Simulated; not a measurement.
**Energy of Ti along a strain of the cell**

System: Ti (1 atom in the cell).
Method: DFT PBE, scalar-relativistic, plane waves, PAW, no spin polarisation.

The 5 runs differ only in the geometry, by a strain of the cell at fixed fractional positions. Against run 3, the strain is εxx = η and εyy = η. The structure derives from an entry of the Crystallography Open Database.

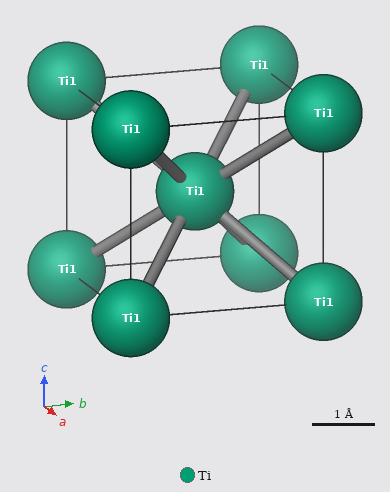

Figure 1. The structure of run 3 (ball-and-stick view of the cell 2 times as large as that of the calculation, set on its symmetry axes, seen slightly off an axis; atoms are numbered from 1 in the order of the input).

## Input of run 3
```yaml
crystal:
  lattice:
    - [-1.641, 1.641, 1.57536]
    - [1.641, -1.641, 1.57536]
    - [1.641, 1.641, -1.57536]
  atoms:
    - { symbol: Ti, position: [0.0, 0.0, 0.0] }
basis:
  ecutwfc: 420
kpoints:
  mp_grid: { grid: [14, 14, 14] }
hamiltonian:
  xc: pbe
scf:
  occupations: { method: gaussian, width: 0.15 }
output:
  forces: true
  stress: true
  eigenvalues: true
```

Command:
```bash
dft run input.yaml --threads 1 --pin off --max-ram 2560MiB --backend cpu --events-out ev --progress --plain --runs-dir out
```

Run 4 differs from it as follows:
```diff
-    - [-1.641, 1.641, 1.57536]
-    - [1.641, -1.641, 1.57536]
-    - [1.641, 1.641, -1.57536]
+    - [-1.70664, 1.70664, 1.57536]
+    - [1.70664, -1.70664, 1.57536]
+    - [1.70664, 1.70664, -1.57536]
```

## Results, with one run withheld

| run | strain parameter η (%) | free energy per atom, from the lowest run given (meV) | pressure (GPa) |
| --- | --- | --- | --- |
| 1 | −8.0000 | 209.42 | 26.34 |
| 2 | −4.0000 | 58.62 | 12.37 |
| 3 | 0.0000 | 0.00 | 1.95 |
| 4 | 4.0000 | ? | ? |
| 5 | 8.0000 | 86.73 | −11.33 |

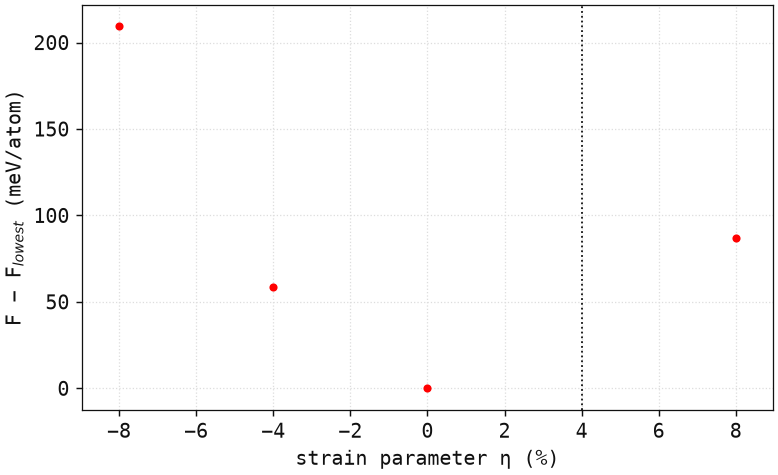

Figure 2. Free energy per atom of the runs given; the dotted line marks run 4.

What should run 4 give?

A quadratic polynomial in the coordinate, fitted to the 4 runs given, misses them by at most 5.28 meV per atom. With x = η + 1.0000, it reads F = 5.91 − 12.234 x + 2.3652 x² (meV per atom). At run 4 it gives 3.87 meV per atom, and the run itself gives 13.39. The fit has its minimum at η = 1.5863 %. So low a polynomial doesn't follow these energies more closely.

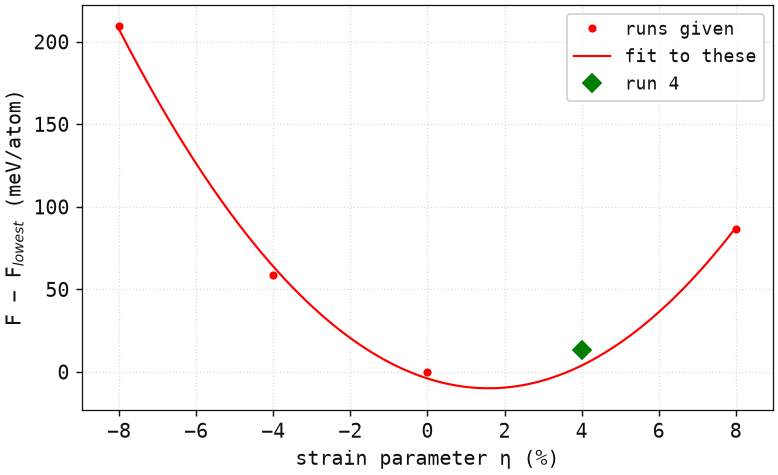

Figure 3. The fit and the withheld run.

## Output, shortened to warnings, some set-up lines, iterations and results (run 4)
```
Basis set: ecut = 420 eV, 357 PW (Γ), exchange–correlation on 40×40×40 points (8 copies of the dense FFT grid, shifted against one another)
Symmetry: 16 space group operations
k-points: 244 of 2744
Initial density: superposition of atomic densities (neutral atoms: chi_scale 0, normalization atom), corrected by the library's trained network
[...]
SCF iter   1: F=—  HF=-2499.554820 eV  |F-HF|=—  |Δ(HF+E_count)|=         —  Δρ=2.21e-3  dr2=6.75e-4  ethr=1.77e-3  ⟨swp⟩=4.5  Hψ=12838  notcnv=0
SCF iter   2: F=—  HF=-2499.554632 eV  |F-HF|=—  |Δ(HF+E_count)|=   1.88e-4  Δρ=1.23e-3  dr2=1.40e-4  ethr=5.62e-6  ⟨swp⟩=1.7  Hψ=5244  notcnv=0
SCF iter   3: F=—  HF=-2499.554627 eV  |F-HF|=—  |Δ(HF+E_count)|=   4.98e-6  Δρ=5.42e-4  dr2=1.99e-5  ethr=1.17e-6  ⟨swp⟩=2.8  Hψ=4059  notcnv=0
SCF iter   4: F=—  HF=-2499.554645 eV  |F-HF|=—  |Δ(HF+E_count)|=   1.84e-5  Δρ=1.76e-4  dr2=2.27e-6  ethr=1.66e-7  ⟨swp⟩=1.2  Hψ=2570  notcnv=0
SCF iter   5: F=-2499.554647 eV  HF=-2499.554647 eV  |F-HF|=3.33e-8  |Δ(HF+E_count)|=   1.70e-6  Δρ=2.65e-5  dr2=4.67e-8  ethr=1.89e-8  ⟨swp⟩=1.8  Hψ=2789  notcnv=0
SCF iter   6: F=-2499.554647 eV  HF=-2499.554647 eV  |F-HF|=1.69e-10  |Δ(HF+E_count)|=   4.05e-8  Δρ=1.79e-6  dr2=1.83e-10  ethr=3.89e-10  ⟨swp⟩=2.0  Hψ=7759  notcnv=0
SCF 1 converged in 6 iterations: F = -2499.554647 eV  dr2 = 1.83e-10
SCF converged after 6 iterations
Free energy (F): -2499.554647 eV
Harris-Foulkes:  -2499.554647 eV  (|F-HF|=1.69e-10)
Internal energy: -2499.526602 eV  (E = F + TS)
E sigma→0 (E₀):  -2499.540625 eV
Entropy (-TS):   -0.028045 eV (-28.045 meV/atom)
Fermi energy:    12.304577 eV
--- Per-component energies (eV) ---
  E_band       = -167.679056
  E_kinetic    = 271.202958
  E_local      = -843.706882  (includes V_loc(G=0)·N_el)
  E_nonlocal   = 8.270524
  E_hartree    = 344.294429
  E_xc         = -96.946819
  E_vxc        = -121.234117  (∫ρ·V_xc dr)
  E_paw        = -1047.537254  (= ΣΔE_a)
  E_vpaw       = -170.800400  (= ΣTr[D̂ρ^β])
  E_aug_tail   = 0.000118  (compensation charges beyond the density's cutoff)
  E_ewald      = -1135.103676
  E_smearing   = -0.028045  (= −TS)
  E_closure    = 0.000000  (closes the sum)
  Σ components = -2499.554647   (vs F -2499.554647, Δ=0.00e0)
--- Forces (eV/Å), atoms counted from 1 ---
  atom   1  Ti    -0.00000000     0.00000000     0.00000000
  max |Σ_I F_I| component: 4.01e-32 eV/Å
--- Stress (GPa, compression-positive) ---
       -5.059658      -0.000000       0.000000
       -0.000000      -5.059658      -0.000000
        0.000000      -0.000000      -7.099443
  P = ⅓ Tr σ = -5.7396 GPa (-57.396 kbar)
```

Cost: 5 timed runs behind this (PBE single point) took 1 to 2.4 s of wall time each (median 2 s), on one thread of Intel Xeon at 2.7 GHz. The hosts were shared with other jobs. The program was a development build.
